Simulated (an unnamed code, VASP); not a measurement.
# Cross-check of InSb between VASP and the unnamed code

Wanted: the spread between two codes on one cell, functional and k mesh. The cell is taken from a series of runs on this material, whose earlier steps may have relaxed or scaled it; both programs get it as it stands.

Calculated with the unnamed code; plane waves, with VASP 6.6.1 beside it; single point at LDA.

### Step 1. The structure

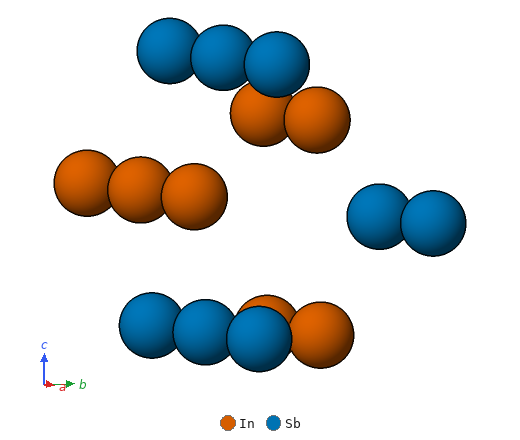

The cell as given, from the side, with the c axis up (indium orange, antimony blue). Some periodic images of atoms are drawn too.

The cell holds 12 atoms: 6 In and 6 Sb. Cell: a = 9.162 Å, b = 6.478 Å, c = 25.430 Å, α = 90.0°, β = 90.0°, γ = 90.0°. It derives from InSb. Vacuum lies along c.

### Step 2. VASP: single point, LDA

A single point gives forces, pressure and levels at one fixed geometry, so differences don't come from the geometry; what else differs is listed under the comparison.

Lines of VASP's logs that name or quote its potential files are left out.

The input, INCAR:

```
SYSTEM = InSb
PREC = Accurate
ENCUT = 400
EDIFF = 1E-06
NELM = 100
ISMEAR = 0
SIGMA = 0.05
LREAL = .FALSE.
ALGO = Normal
GGA = PW92
NBANDS = 66
LORBIT = 11
LWAVE = .FALSE.
LCHARG = .FALSE.
NCORE = 4
ISIF = 0
LDIPOL = .TRUE.
IDIPOL = 3
DIPOL = 0.5 0.5 0.416
LVHAR = .TRUE.
```

The input, POSCAR:

```
InSb
1.0
    9.1615583000      0.0000000000      0.0000000000
    0.0000000000      6.4782000000      0.0000000000
    0.0000000000      0.0000000000     25.4296791500
In Sb
6 6
Direct
    0.2500000000      0.5000000000      0.3287497200
    0.7500000000      0.5000000000      0.3287497200
    0.5000000000      0.0664316000      0.4293520300
    0.0000000000      0.0664316000      0.4293520300
    0.7500000000      0.4896625700      0.4804712100
    0.2500000000      0.4896625700      0.4804712100
    0.5000000000      0.2500000000      0.3287497200
    0.0000000000      0.2500000000      0.3287497200
    0.7500000000      0.8184724700      0.4070519400
    0.2500000000      0.8184724700      0.4070519400
    0.0000000000      0.3001690500      0.5222790000
    0.5000000000      0.3001690500      0.5222790000
```

The input, KPOINTS:

```
Automatic mesh
0
Gamma
2 3 1
0 0 0
```

The projector-augmented-wave data sets are In_d and Sb (LDA family, release 64).

Run with:

```
> mpirun -np 4 vasp_std
```

Numbers of over 12 decimals in the logs are rounded to 6 here.

The program printed:

```text
[banner, memory and clock lines left out]
running    4 mpi-ranks, on    1 nodes
 distrk:  each k-point on    4 cores,    1 groups
 distr:  one band on    4 cores,    1 groups

 POSCAR found type information on POSCAR InSb
 POSCAR found :  2 types and      12 ions
|                                                                             |
|               ----> ADVICE to this user running VASP <----                  |
|                                                                             |
|     You enforced a specific xc type in the INCAR file but a different       |
|     [... a line on the potential file left out ...]
|     I HOPE YOU KNOW WHAT YOU ARE DOING!                                     |
|                                                                             |

 LDA part: xc-table for (Slater(with rela. corr.)+PW92), standard interpolation
 POSCAR, INCAR and KPOINTS ok, starting setup
 FFT: planning ... GRIDC
 FFT: planning ... GRID_SOFT
 FFT: planning ... GRID
 WAVECAR not read
 entering main loop
       N       E                     dE             d eps       ncg     rms          rms(c)
DAV:   1     0.777855137563E+03    0.77786E+03   -0.35463E+04   680   0.100E+03
DAV:   2     0.225962615012E+02   -0.75526E+03   -0.74354E+03   628   0.294E+02
DAV:   3    -0.430719425005E+02   -0.65668E+02   -0.65104E+02   632   0.122E+02
DAV:   4    -0.458051410825E+02   -0.27332E+01   -0.27296E+01   624   0.291E+01
DAV:   5    -0.459290974300E+02   -0.12396E+00   -0.12394E+00   776   0.470E+00    0.960E+00
DAV:   6    -0.446531154286E+02    0.12760E+01   -0.18957E+00   678   0.978E+00    0.536E+00
DAV:   7    -0.443894666870E+02    0.26365E+00   -0.15034E+00   648   0.642E+00    0.116E+00
DAV:   8    -0.443730868625E+02    0.16380E-01   -0.21506E-01   584   0.369E+00    0.116E+00
DAV:   9    -0.443731537409E+02   -0.66878E-04   -0.19412E-02   760   0.650E-01    0.108E+00
DAV:  10    -0.443756851036E+02   -0.25314E-02   -0.54559E-03   704   0.412E-01    0.487E-01
DAV:  11    -0.443735482089E+02    0.21369E-02   -0.13009E-02   664   0.699E-01    0.502E-01
DAV:  12    -0.443735324820E+02    0.15727E-04   -0.14079E-03   632   0.182E-01    0.188E-01
DAV:  13    -0.443739075806E+02   -0.37510E-03   -0.12865E-04   696   0.620E-02    0.696E-02
DAV:  14    -0.443758439814E+02   -0.19364E-02   -0.95546E-04   570   0.103E-01    0.153E-01
[...]
DAV:  18    -0.443772753415E+02   -0.28973E-03   -0.23061E-05   494   0.104E-02    0.348E-02
DAV:  19    -0.443774450310E+02   -0.16969E-03   -0.88298E-06   444   0.123E-02    0.277E-02
DAV:  20    -0.443774961169E+02   -0.51086E-04   -0.28919E-06   480   0.542E-03    0.619E-03
DAV:  21    -0.443775666552E+02   -0.70538E-04   -0.26451E-06   410   0.477E-03    0.909E-03
DAV:  22    -0.443775798046E+02   -0.13149E-04   -0.60382E-07   390   0.400E-03    0.466E-03
DAV:  23    -0.443775838344E+02   -0.40299E-05   -0.93485E-08   336   0.190E-03    0.307E-03
DAV:  24    -0.443775959670E+02   -0.12133E-04   -0.72499E-07   350   0.172E-03    0.184E-03
DAV:  25    -0.443775961455E+02   -0.17846E-06   -0.35310E-08   350   0.104E-03
   1 F= -.44377596E+02 E0= -.44376531E+02  d E =-.213060E-02
```

Parts of OUTCAR (step 2):

```text
ion  position               nearest neighbor table
   1  0.250  0.500  0.329-   7 2.81   8 2.81  10 2.87   6 3.86
   2  0.750  0.500  0.329-   7 2.81   8 2.81   9 2.87   5 3.86
   3  0.500  0.066  0.429-  12 2.81   7 2.82  10 2.85   9 2.85   5 3.80   6 3.80
   4  0.000  0.066  0.429-  11 2.81   8 2.82  10 2.85   9 2.85   5 3.80   6 3.80
   5  0.750  0.490  0.480-  11 2.81  12 2.81   9 2.83   4 3.80   3 3.80   2 3.86
   6  0.250  0.490  0.480-  11 2.81  12 2.81  10 2.83   4 3.80   3 3.80   1 3.86
   7  0.500  0.250  0.329-   1 2.81   2 2.81   3 2.82
   8  0.000  0.250  0.329-   1 2.81   2 2.81   4 2.82
   9  0.750  0.818  0.407-   5 2.83   4 2.85   3 2.85   2 2.87
  10  0.250  0.818  0.407-   6 2.83   4 2.85   3 2.85   1 2.87
  11  0.000  0.300  0.522-   4 2.81   5 2.81   6 2.81
  12  0.500  0.300  0.522-   3 2.81   5 2.81   6 2.81

  LATTYP: Found a simple orthorhombic cell.
 ALAT       =     6.4782000000
 B/A-ratio  =     1.4142135624
 C/A-ratio  =     3.9254235976

 Subroutine GETGRP returns: Found  2 space group operations
 (whereof  2 operations were pure point group operations)

The static configuration has the point symmetry C_1h.

 Found      4 irreducible k-points:

   k-points           NKPTS =      4   k-points in BZ     NKDIM =      4   number of bands    NBANDS=     66

   dimension x,y,z NGX =    60 NGY =   42 NGZ =  168
   dimension x,y,z NGXF=   120 NGYF=   84 NGZF=  336

   ENCUT  =  400.0 eV  29.40 Ry    5.42 a.u.  14.94 10.56 41.47*2*pi/ulx,y,z

   NELECT =     108.0000    total number of electrons

 k-points in reciprocal lattice and weights: Automatic mesh
   0.00000000  0.00000000  0.00000000       0.167
   0.50000000  0.00000000  0.00000000       0.167
   0.00000000  0.33333333  0.00000000       0.333
   0.50000000  0.33333333  0.00000000       0.333

 dipolmoment           0.000000      0.000000      0.045563 electrons x Angstroem

 average (electrostatic) potential at core
       1-102.8797       2-102.8797       3-102.6982       4-102.6982       5-102.9180
       6-102.9180       7 -94.8814       8 -94.8814       9 -95.3585      10 -95.3585
      11 -95.0194      12 -95.0194

 E-fermi :  -2.0382

 k-point     1 :       0.0000    0.0000    0.0000
  band No.  band energies     occupation
    ...
     50      -3.2729      2.00000
     51      -2.8940      2.00000
     52      -2.8780      2.00000
     53      -2.5067      2.00000
     54      -2.1010      1.92401
     55      -1.9576      0.02266
     56      -1.5973      0.00000
     57      -1.2082      0.00000
     58      -1.0247      0.00000
     59      -0.3796      0.00000
    ...

 k-point     2 :       0.5000    0.0000    0.0000
  band No.  band energies     occupation
    ...
     50      -3.7497      2.00000
     51      -2.9668      2.00000
     52      -2.9668      2.00000
     53      -2.6751      2.00000
     54      -2.6751      2.00000
     55      -1.4238      0.00000
     56      -1.4238      0.00000
     57      -0.4990      0.00000
     58      -0.4990      0.00000
     59       0.0493      0.00000
    ...

 k-point     3 :       0.0000    0.3333    0.0000
  band No.  band energies     occupation
    ...
     50      -2.8855      2.00000
     51      -2.8796      2.00000
     52      -2.7320      2.00000
     53      -2.6609      2.00000
     54      -2.5227      2.00000
     55      -1.9599      0.02667
     56      -1.6041      0.00000
     57      -0.8755      0.00000
     58      -0.6274      0.00000
     59      -0.5494      0.00000
    ...

  energy-cutoff  :      400.00
  volume of cell :     1509.26
      direct lattice vectors                 reciprocal lattice vectors
     9.161558300  0.000000000  0.000000000     0.109151737  0.000000000  0.000000000
     0.000000000  6.478200000  0.000000000     0.000000000  0.154363867  0.000000000
     0.000000000  0.000000000 25.429679150     0.000000000  0.000000000  0.039324130

 POSITION                                       TOTAL-FORCE (eV/Angst)
 -----------------------------------------------------------------------------------
      2.29039      3.23910      8.36000        -0.000000     -0.299601      0.730727
      6.87117      3.23910      8.36000        -0.000000     -0.299601      0.730727
      4.58078      0.43036     10.91828        -0.000000     -0.002598     -0.003962
      0.00000      0.43036     10.91828         0.000000     -0.002598     -0.003962
      6.87117      3.17213     12.21823         0.000000      0.030730      0.012401
      2.29039      3.17213     12.21823         0.000000      0.030730      0.012401
      4.58078      1.61955      8.36000         0.000000      0.288077     -0.710709
      0.00000      1.61955      8.36000         0.000000      0.288077     -0.710709
      6.87117      5.30223     10.35120         0.000000     -0.006084      0.028475
      2.29039      5.30223     10.35120         0.000000     -0.006084      0.028475
      0.00000      1.94456     13.28139         0.000000     -0.010524     -0.056933
      4.58078      1.94456     13.28139         0.000000     -0.010524     -0.056933
 -----------------------------------------------------------------------------------
    total drift:                                0.000000     -0.000931     -0.006226

  FREE ENERGIE OF THE ION-ELECTRON SYSTEM (eV)
  ---------------------------------------------------
  free  energy   TOTEN  =       -44.3775961455 eV

  energy  without entropy=      -44.3754655426  energy(sigma->0) =      -44.37653084

 vacuum level on the upper side and lower side of the slab         2.649         2.510

 total charge
# of ion       s       p       d       tot
------------------------------------------
    1        0.959   0.571   9.852  11.381
    2        0.959   0.571   9.852  11.381
    3        0.893   0.701   9.860  11.454
    4        0.893   0.701   9.860  11.454
    5        0.951   0.596   9.851  11.397
    6        0.951   0.596   9.851  11.397
    7        1.194   1.257   0.017   2.468
    8        1.194   1.257   0.017   2.468
    9        1.163   1.288   0.021   2.472
   10        1.163   1.288   0.021   2.472
   11        1.199   1.248   0.019   2.465
   12        1.199   1.248   0.019   2.465
--------------------------------------------------
tot         12.717  11.320  59.239  83.277

[... 1 further part left out ...]
```

[end of part 1 of 2]

[Lines on the potential files, build, host, timing and source positions are cut from VASP's logs without a mark.]

[Logs are printed without paths, hosts, clocks, repeated set-up lines and the standing remarks that a program may print on its own settings, such as how far it seeks lower states.]

[Hosts, paths, dates, database ids (printed as entryN), source tags and the programs' standing remarks are cut or masked in the printed files.]
